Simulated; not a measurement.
**23Na NMR of paramagnetic Na2CoSiO4**

Wanted: contact shifts and dipolar anisotropies of 23Na, 29Si and 17O in paramagnetic Na2CoSiO4 at 298 K.

Calculated with an electronic-structure code; DFT, PBEsol+U, plane-wave PAW, default files (PAW set soft_2), collinear spin, scalar-relativistic.

### Step 1. The structure

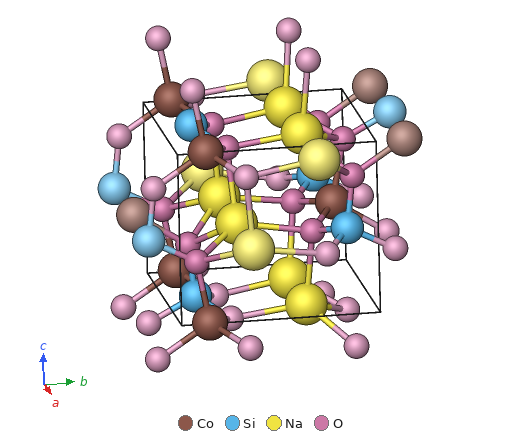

Start, viewed slightly off an axis; cobalt brown, silicon blue, sodium yellow, oxygen pink. Some periodic images of atoms are drawn too.

Coordinates:

```cif
data_structure
_symmetry_space_group_name_H-M 'Pmn2_1'
_symmetry_Int_Tables_number 31
_cell_length_a 6.3006
_cell_length_b 6.1292
_cell_length_c 5.3817
_cell_angle_alpha 90.000
_cell_angle_beta 90.000
_cell_angle_gamma 90.000
_cell_volume 207.83
loop_
_atom_site_label
_atom_site_type_symbol
_atom_site_symmetry_multiplicity
_atom_site_Wyckoff_symbol
_atom_site_fract_x
_atom_site_fract_y
_atom_site_fract_z
_atom_site_occupancy
Co1 Co 2 a 0.00000 0.14246 0.00591 1
Si1 Si 2 a 0.00000 0.84448 0.50799 1
Na1 Na 4 b 0.24795 0.32967 0.49701 1
O1 O 4 b 0.28209 0.29555 0.93255 1
O2 O 2 a 0.00000 0.87535 0.81146 1
O3 O 2 a 0.00000 0.08329 0.36802 1
```

The cell is a computed entry of the Materials Project; it need not be the form that is stable at ambient conditions. The atoms were relaxed beforehand at this level of theory at fixed cell, with all moments parallel.

### Step 2. All moments parallel

The hyperfine field is read from the state with all Co moments parallel, which stands for the saturated paramagnet. A Hubbard U holds the open shell closer to the ion than the plain functional does, which changes how much spin reaches the ligands.

File input.yaml:

```yaml
crystal:
  lattice:
    - [6.300583, 0.0, 0.0]
    - [0.0, 6.1292265, 0.0]
    - [0.0, 0.0, 5.381661]
  atoms:
    - { symbol: Co, position: [0.0, 0.1424648219, 0.0059116259], spin: 3.0 }
    - { symbol: Co, position: [0.5, 0.8575351781, 0.5059116259], spin: 3.0 }
    - { symbol: Si, position: [0.0, 0.8444827852, 0.5079877738] }
    - { symbol: Si, position: [0.5, 0.1555172148, 0.0079877738] }
    - { symbol: Na, position: [0.2479488677, 0.329668706, 0.497014313] }
    - { symbol: Na, position: [0.2520511323, 0.670331294, 0.997014313] }
    - { symbol: Na, position: [0.7479488677, 0.670331294, 0.997014313] }
    - { symbol: Na, position: [0.7520511323, 0.329668706, 0.497014313] }
    - { symbol: O, position: [0.2820899905, 0.2955511113, 0.9325472507] }
    - { symbol: O, position: [0.2179100095, 0.7044488887, 0.4325472507] }
    - { symbol: O, position: [0.7820899905, 0.7044488887, 0.4325472507] }
    - { symbol: O, position: [0.7179100095, 0.2955511113, 0.9325472507] }
    - { symbol: O, position: [0.0, 0.8753451262, 0.811463222] }
    - { symbol: O, position: [0.5, 0.1246548738, 0.311463222] }
    - { symbol: O, position: [0.0, 0.0832913284, 0.3680232508] }
    - { symbol: O, position: [0.5, 0.9167086716, 0.8680232508] }
magnetization:
  spin_polarized: true
kpoints:
  mp_grid: { grid: [4, 4, 5] }
scf:
  lower_state_search: "off"
  occupations: { method: fermi_dirac, width: 0.02 }
hamiltonian:
  xc: pbesol
  hubbard: [{ species: Co, l: d, u_eff: 3.3 }]
output:
  efg:
    contact_densities: true
    quadrupole_moments_barn: { Co: 0.42, Na: 0.104, O: -0.02558 }
  forces: false
  write_density: true
  write_potential: true
  elf: true
  volumetric_format: npy
```

Started as:

```bash
> dft run input.yaml --threads 4 --pin off --max-ram 8192MiB --backend cpu --events-out ev --progress --plain --runs-dir out
```

Numbers of over 12 decimals in the logs are rounded to 6 here.

What it wrote:

```text
[a pick of lines, long numbers rounded; other set-up, energy and force rows are left out]
Functional definition: PBEsol
Crystal: 16 atoms, lattice volume = 207.827 Å³
Basis set: ecut = 420 eV, 4045 PW (Γ)
Symmetry: 4 space group operations
Magnetic group: BNS 31.123 (UNI 221), of the structure as read, at distance tolerance 5.9e-5 Å
k-points: 27 of 80 (time reversal used)
Functional: x = pbesol(κ = 0.804, μ = 0.123457), c = pbesol(β = 0.046)
SCF iter   1: F=—  HF=-21838.929441 eV  |F-HF|=—  |Δ(HF+E_count)|=         —  Δρ=2.43e-1 (↑5.86e-2 ↓2.43e-1)  dr2=1.55e2  dr2_m=1.83e1  M=4.186 μB ∫|m|=4.186 μB  β_m=0.30  ethr=3.10e-3  ⟨swp⟩=6.3  Hψ=17038  notcnv=0  defer=36
preconditioner: auto → Kerker (q_TF=auto, 2.510 Å⁻¹)  [metal: Δε(μ)=0.011 eV  Ē_g=17.728 eV  σ=0.020 eV  W_gap=0.14  n_scr=48 (ndim 8)  ℏωp=26.0 eV  f_vac=0.000  D(μ)=10.35/eV (n_scr^D=86)]
SCF iter   2: F=—  HF=-21828.755490 eV  |F-HF|=—  |Δ(HF+E_count)|=    1.02e1  Δρ=6.59e-2 (↑5.74e-2 ↓6.59e-2)  dr2=1.80e1  dr2_m=4.45e-1  M=6.220 μB ∫|m|=6.321 μB  β_m=0.30  ethr=3.10e-3  ⟨swp⟩=3.5  Hψ=10020  notcnv=0  defer=544
SCF iter   3: F=—  HF=-21827.224681 eV  |F-HF|=—  |Δ(HF+E_count)|=    1.53e0  Δρ=3.56e-2 (↑2.89e-2 ↓3.56e-2)  dr2=5.95e0  dr2_m=3.29e-1  M=6.000 μB ∫|m|=6.043 μB  β_m=0.30  ethr=3.10e-3  ⟨swp⟩=2.1  Hψ=9010  notcnv=0  defer=563
SCF iter   4: F=—  HF=-21827.364248 eV  |F-HF|=—  |Δ(HF+E_count)|=   1.40e-1  Δρ=2.49e-2 (↑1.85e-2 ↓2.49e-2)  dr2=3.37e0  dr2_m=1.58e-1  M=6.000 μB ∫|m|=6.035 μB  β_m=0.60  ethr=3.10e-3  ⟨swp⟩=2.5  Hψ=6459  notcnv=0  defer=665
SCF iter   5: F=—  HF=-21827.761325 eV  |F-HF|=—  |Δ(HF+E_count)|=   3.97e-1  Δρ=1.53e-2 (↑1.09e-2 ↓1.53e-2)  dr2=1.28e0  dr2_m=1.87e-2  M=6.000 μB ∫|m|=6.044 μB  β_m=0.58  ethr=2.67e-3  ⟨swp⟩=2.7  Hψ=7439  notcnv=0  defer=652
SCF iter   6: F=—  HF=-21827.563102 eV  |F-HF|=—  |Δ(HF+E_count)|=   1.98e-1  Δρ=4.86e-3 (↑3.51e-3 ↓4.86e-3)  dr2=2.56e-1  dr2_m=9.93e-3  M=6.000 μB ∫|m|=6.037 μB  β_m=0.79  ethr=1.01e-3  ⟨swp⟩=2.6  Hψ=7032  notcnv=0  defer=664
SCF iter   7: F=—  HF=-21827.521917 eV  |F-HF|=—  |Δ(HF+E_count)|=   4.12e-2  Δρ=2.45e-3 (↑1.70e-3 ↓2.45e-3)  dr2=4.90e-2  dr2_m=1.57e-3  M=6.000 μB ∫|m|=6.033 μB  β_m=0.84  ethr=2.03e-4  ⟨swp⟩=3.0  Hψ=6599  notcnv=0  defer=677
SCF iter   8: F=—  HF=-21827.523953 eV  |F-HF|=—  |Δ(HF+E_count)|=   2.04e-3  Δρ=2.20e-3 (↑1.48e-3 ↓2.20e-3)  dr2=2.33e-2  dr2_m=5.66e-4  M=6.000 μB ∫|m|=6.032 μB  β_m=0.92  ethr=3.89e-5  ⟨swp⟩=2.9  Hψ=5988  notcnv=0  defer=675
SCF iter   9: F=—  HF=-21827.520745 eV  |F-HF|=—  |Δ(HF+E_count)|=   3.21e-3  Δρ=6.22e-4 (↑5.45e-4 ↓6.22e-4)  dr2=2.87e-3  dr2_m=2.63e-5  M=6.000 μB ∫|m|=6.033 μB  β_m=0.85  ethr=1.85e-5  ⟨swp⟩=2.4  Hψ=7584  notcnv=0  defer=675
SCF iter  10: F=—  HF=-21827.520437 eV  |F-HF|=—  |Δ(HF+E_count)|=   3.08e-4  Δρ=3.09e-4 (↑2.39e-4 ↓3.09e-4)  dr2=7.52e-4  dr2_m=7.89e-6  M=6.000 μB ∫|m|=6.033 μB  β_m=0.92  ethr=2.28e-6  ⟨swp⟩=2.0  Hψ=6863  notcnv=0  defer=675
SCF iter  11: F=—  HF=-21827.520532 eV  |F-HF|=—  |Δ(HF+E_count)|=   9.56e-5  Δρ=1.41e-4 (↑1.32e-4 ↓1.41e-4)  dr2=3.00e-4  dr2_m=2.72e-6  M=6.000 μB ∫|m|=6.033 μB  β_m=0.96  ethr=5.97e-7  ⟨swp⟩=2.0  Hψ=5578  notcnv=0  defer=675
SCF iter  12: F=—  HF=-21827.520584 eV  |F-HF|=—  |Δ(HF+E_count)|=   5.16e-5  Δρ=1.15e-4 (↑9.01e-5 ↓1.15e-4)  dr2=9.38e-5  dr2_m=2.03e-6  M=6.000 μB ∫|m|=6.033 μB  β_m=0.98  ethr=2.38e-7  ⟨swp⟩=2.0  Hψ=5586  notcnv=0  defer=675
SCF iter  13: F=—  HF=-21827.520586 eV  |F-HF|=—  |Δ(HF+E_count)|=   2.05e-6  Δρ=6.81e-5 (↑5.12e-5 ↓6.81e-5)  dr2=2.52e-5  dr2_m=8.73e-7  M=6.000 μB ∫|m|=6.033 μB  β_m=0.99  ethr=7.45e-8  ⟨swp⟩=2.0  Hψ=6790  notcnv=0  defer=675
SCF iter  14: F=—  HF=-21827.520617 eV  |F-HF|=—  |Δ(HF+E_count)|=   3.16e-5  Δρ=7.23e-5 (↑4.47e-5 ↓7.23e-5)  dr2=1.45e-5  dr2_m=7.50e-7  M=6.000 μB ∫|m|=6.033 μB  β_m=0.98  ethr=2.00e-8  ⟨swp⟩=2.0  Hψ=7169  notcnv=0  defer=675
SCF iter  15: F=—  HF=-21827.520624 eV  |F-HF|=—  |Δ(HF+E_count)|=   6.19e-6  Δρ=3.66e-5 (↑2.51e-5 ↓3.66e-5)  dr2=4.22e-6  dr2_m=3.11e-7  M=6.000 μB ∫|m|=6.033 μB  β_m=0.99  ethr=1.15e-8  ⟨swp⟩=2.0  Hψ=7155  notcnv=0  defer=675
SCF iter  16: F=—  HF=-21827.520633 eV  |F-HF|=—  |Δ(HF+E_count)|=   9.02e-6  Δρ=2.75e-5 (↑1.89e-5 ↓2.75e-5)  dr2=2.15e-6  dr2_m=1.81e-7  M=6.000 μB ∫|m|=6.033 μB  β_m=0.97  ethr=3.35e-9  ⟨swp⟩=2.0  Hψ=7175  notcnv=0  defer=675
SCF iter  17: F=—  HF=-21827.520637 eV  |F-HF|=—  |Δ(HF+E_count)|=   4.44e-6  Δρ=2.13e-5 (↑1.76e-5 ↓2.13e-5)  dr2=2.05e-6  dr2_m=9.26e-8  M=6.000 μB ∫|m|=6.033 μB  β_m=0.98  ethr=1.71e-9  ⟨swp⟩=2.0  Hψ=7155  notcnv=0  defer=675
SCF iter  18: F=—  HF=-21827.520640 eV  |F-HF|=—  |Δ(HF+E_count)|=   2.76e-6  Δρ=1.64e-5 (↑1.19e-5 ↓1.64e-5)  dr2=1.09e-6  dr2_m=4.30e-8  M=6.000 μB ∫|m|=6.033 μB  β_m=0.94  ethr=1.63e-9  ⟨swp⟩=2.0  Hψ=7101  notcnv=0  defer=675
SCF iter  19: F=—  HF=-21827.520642 eV  |F-HF|=—  |Δ(HF+E_count)|=   1.73e-6  Δρ=5.25e-6 (↑4.12e-6 ↓5.25e-6)  dr2=1.97e-7  dr2_m=5.43e-9  M=6.000 μB ∫|m|=6.033 μB  β_m=0.90  ethr=8.63e-10  ⟨swp⟩=2.0  Hψ=7105  notcnv=0  defer=675
SCF iter  20: F=-21827.520642 eV  HF=-21827.520642 eV  |F-HF|=2.49e-9  |Δ(HF+E_count)|=   1.71e-7  Δρ=3.00e-6 (↑2.17e-6 ↓3.00e-6)  dr2=5.16e-8  dr2_m=1.13e-9  M=6.000 μB ∫|m|=6.033 μB  ethr=7.94e-11  ⟨swp⟩=11.7  Hψ=18545  notcnv=0
SCF 1 converged in 20 iterations: F = -21827.520642 eV  dr2 = 5.16e-8
SCF converged after 20 iterations
Magnetization: 6.0000 μB (66.0000 up, 60.0000 down)
Absolute magnetization: 6.0293 μB (∫|ρ↑−ρ↓|, with the PAW one-centre terms)
Per-site moments (μB) at R_I (Å): [(2.432041, 0.801526), (2.432041, 0.801526), (0.00447097, 0.678200), (0.00447097, 0.678200), (0.000364451, 0.931382), (0.000364451, 0.931382), (0.000364451, 0.931382), (0.000364451, 0.931382), (0.040921, 0.688582), (0.040921, 0.688582), (0.040921, 0.688582), (0.040921, 0.688582), (0.051590, 0.678200), (0.051590, 0.678200), (0.044555, 0.679039), (0.044555, 0.679039)]
Free energy (F): -21827.520642 eV
Fermi energy:    6.403964 eV
--- PAW observables at the nuclei: V_zz in 10²¹ V/m², potentials from the cell's mean, atoms counted from 1 ---
  atom   1  Co V_zz =    +3.638540   η = 0.9454   by run symmetry: allowed   C_q = +36.9514 MHz
            electrostatic potential = -3379.668517 V   contact ρ = 114425.965347 e/Å³   contact ρ_s (e/Å³): all electrons -2.684268, valence +4.136955
  atom   2  Co V_zz =    +3.638540   η = 0.9454   by run symmetry: allowed   C_q = +36.9514 MHz
            electrostatic potential = -3379.668517 V   contact ρ = 114425.965347 e/Å³   contact ρ_s (e/Å³): all electrons -2.684268, valence +4.136955
  atom   3  Si V_zz =    +0.738107   η = 0.6989   by run symmetry: allowed
            electrostatic potential = -1356.775096 V   contact ρ = 12753.842262 e/Å³   contact ρ_s (e/Å³): all electrons +0.206528, valence +0.209291
  atom   4  Si V_zz =    +0.738107   η = 0.6989   by run symmetry: allowed
            electrostatic potential = -1356.775096 V   contact ρ = 12753.842262 e/Å³   contact ρ_s (e/Å³): all electrons +0.206528, valence +0.209291
  atom   5  Na V_zz =    -1.283859   η = 0.4730   by run symmetry: allowed   C_q = -3.2285 MHz
            electrostatic potential = -978.193936 V   contact ρ = 5876.442342 e/Å³   contact ρ_s (e/Å³): all electrons -0.003527, valence -0.003178
  atom   6  Na V_zz =    -1.283859   η = 0.4730   by run symmetry: allowed   C_q = -3.2285 MHz
            electrostatic potential = -978.193936 V   contact ρ = 5876.442342 e/Å³   contact ρ_s (e/Å³): all electrons -0.003527, valence -0.003178
  atom   7  Na V_zz =    -1.283859   η = 0.4730   by run symmetry: allowed   C_q = -3.2285 MHz
            electrostatic potential = -978.193936 V   contact ρ = 5876.442342 e/Å³   contact ρ_s (e/Å³): all electrons -0.003527, valence -0.003178
  atom   8  Na V_zz =    -1.283859   η = 0.4730   by run symmetry: allowed   C_q = -3.2285 MHz
            electrostatic potential = -978.193936 V   contact ρ = 5876.442342 e/Å³   contact ρ_s (e/Å³): all electrons -0.003527, valence -0.003178
  atom   9  O  V_zz =    +5.962403   η = 0.5643   by run symmetry: allowed   C_q = -3.6879 MHz
            electrostatic potential = -620.098320 V   contact ρ = 2142.166131 e/Å³   contact ρ_s (e/Å³): all electrons +0.336981, valence +0.410225
  atom  10  O  V_zz =    +5.962403   η = 0.5643   by run symmetry: allowed   C_q = -3.6879 MHz
            electrostatic potential = -620.098320 V   contact ρ = 2142.166131 e/Å³   contact ρ_s (e/Å³): all electrons +0.336981, valence +0.410225
  atom  11  O  V_zz =    +5.962403   η = 0.5643   by run symmetry: allowed   C_q = -3.6879 MHz
            electrostatic potential = -620.098320 V   contact ρ = 2142.166131 e/Å³   contact ρ_s (e/Å³): all electrons +0.336981, valence +0.410225
  atom  12  O  V_zz =    +5.962403   η = 0.5643   by run symmetry: allowed   C_q = -3.6879 MHz
            electrostatic potential = -620.098320 V   contact ρ = 2142.166131 e/Å³   contact ρ_s (e/Å³): all electrons +0.336981, valence +0.410225
  atom  13  O  V_zz =    +6.155905   η = 0.8409   by run symmetry: allowed   C_q = -3.8076 MHz
            electrostatic potential = -620.369098 V   contact ρ = 2141.652704 e/Å³   contact ρ_s (e/Å³): all electrons +0.401443, valence +0.494942
  atom  14  O  V_zz =    +6.155905   η = 0.8409   by run symmetry: allowed   C_q = -3.8076 MHz
            electrostatic potential = -620.369098 V   contact ρ = 2141.652704 e/Å³   contact ρ_s (e/Å³): all electrons +0.401443, valence +0.494942
  atom  15  O  V_zz =    +6.248146   η = 0.8443   by run symmetry: allowed   C_q = -3.8646 MHz
            electrostatic potential = -620.295318 V   contact ρ = 2141.760996 e/Å³   contact ρ_s (e/Å³): all electrons +0.362922, valence +0.442925
  atom  16  O  V_zz =    +6.248146   η = 0.8443   by run symmetry: allowed   C_q = -3.8646 MHz
            electrostatic potential = -620.295318 V   contact ρ = 2141.760996 e/Å³   contact ρ_s (e/Å³): all electrons +0.362922, valence +0.442925
--- Band table (eV; the first three rows and the last of 54) ---
  k-point 0 ↑: bands = ["-90.4197", "-90.4197", "-53.9156", "-53.9155", "-53.8331", "-53.8331", "-53.7479", "-53.7478", "-44.4519", "-44.4493", "-44.4449", "-44.4424", "-16.6912", "-16.6756", "-16.5886", "-16.5705", "-16.5616", "-16.5480", "-16.5442", "-16.5438", "-16.5409", "-16.5337", "-16.5131", "-16.4988", "-13.5287", "-13.2209", "-12.1070", "-12.0745", "-12.0643", "-12.0005", "-11.9751", "-11.9474", "-1.6274", " [...]
  k-point 1 ↑: bands = ["-90.4197", "-90.4197", "-53.9156", "-53.9156", "-53.8331", "-53.8331", "-53.7479", "-53.7479", "-44.4516", "-44.4496", "-44.4447", "-44.4426", "-16.6893", "-16.6767", "-16.5923", "-16.5710", "-16.5694", "-16.5476", "-16.5451", "-16.5428", "-16.5421", "-16.5380", "-16.5069", "-16.4978", "-13.4822", "-13.2273", "-12.1246", "-12.0546", "-12.0535", "-12.0018", "-11.9983", "-11.9651", "-1.6355", " [...]
  k-point 2 ↑: bands = ["-90.4197", "-90.4197", "-53.9156", "-53.9156", "-53.8331", "-53.8331", "-53.7479", "-53.7479", "-44.4510", "-44.4502", "-44.4441", "-44.4433", "-16.6848", "-16.6800", "-16.5941", "-16.5848", "-16.5688", "-16.5592", "-16.5465", "-16.5451", "-16.5378", "-16.5356", "-16.5000", "-16.4972", "-13.3726", "-13.2713", "-12.1267", "-12.0722", "-12.0297", "-12.0194", "-12.0100", "-11.9873", "-1.6331", " [...]
  k-point 26 ↓: bands = ["-87.3064", "-87.3064", "-50.8468", "-50.8468", "-50.7574", "-50.7574", "-50.7368", "-50.7368", "-44.4473", "-44.4473", "-44.4463", "-44.4463", "-16.6202", "-16.6202", "-16.6154", "-16.6154", "-16.5827", "-16.5827", "-16.5709", "-16.5709", "-16.5149", "-16.5149", "-16.5134", "-16.5134", "-13.1556", "-13.1556", "-12.0543", "-12.0543", "-11.9146", "-11.9146", "-11.8812", "-11.8812", "-1.1896",  [...]
Occupation matrices written to <dir>
```

Elapsed: 55 s, on 4 threads of Arm Neoverse V1, shared host; peak memory 1.2 GiB; 3.6 min of CPU time.

The cell holds 6.00 μB on 2 Co, so S = 1.50. The contact field is B = (2μ₀/3) μB ρ_s, 7.769 T for 1 e/Å³, and A_iso = γB/(2πS) sums over all ions. The valence part leaves out the polarisation of the shells that the files keep in the core (H has none; for Li and Na most or all inner electrons count as valence):

```tsv
site	atom	atoms in cell	links to Co	field (T)	valence part (T)	A_iso (MHz)
Na	5	4	4 Co through links of 99 to 103° (3) and 111° (1)	-0.0274	-0.0247	-0.206
Si	3	2	4 Co through links of 116° (2) and 128° (2)	1.60	1.63	-9.06
O(1)	9	4	bonded to 1 Co at 2.05 Å	2.62	3.19	-10.1
O(2)	13	2	bonded to 1 Co at 1.94 Å	3.12	3.85	-12.0
O(3)	15	2	bonded to 1 Co at 1.98 Å	2.82	3.44	-10.9
```

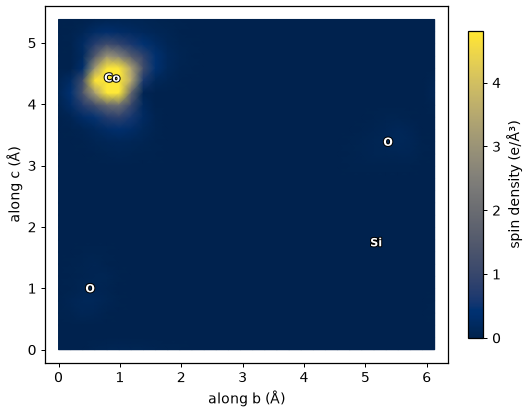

Spin density in the bc plane at fractional x = 0.000, with atoms of Co and Si and O within 0.2 Å of it. The map starts off the cell's origin, so that atoms lie inside it.

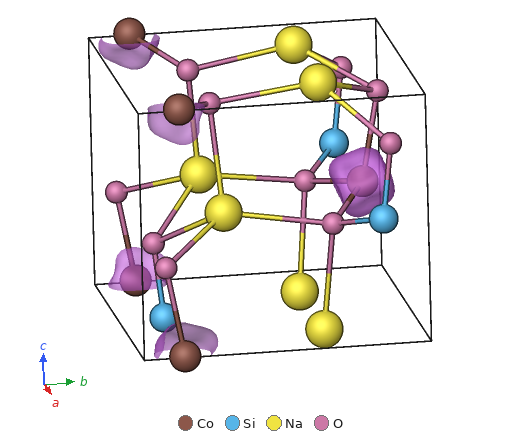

Surface of spin density = 0.44 e/Å³, which holds about 70 % of the integral of its size.

[end of part 1 of 2]

[Logs are printed without paths, hosts, clocks, repeated set-up lines and the standing remarks that a program may print on its own settings, such as how far it seeks lower states.]

[Hosts, paths, dates, database ids (printed as entryN), source tags and the programs' standing remarks are cut or masked in the printed files.]
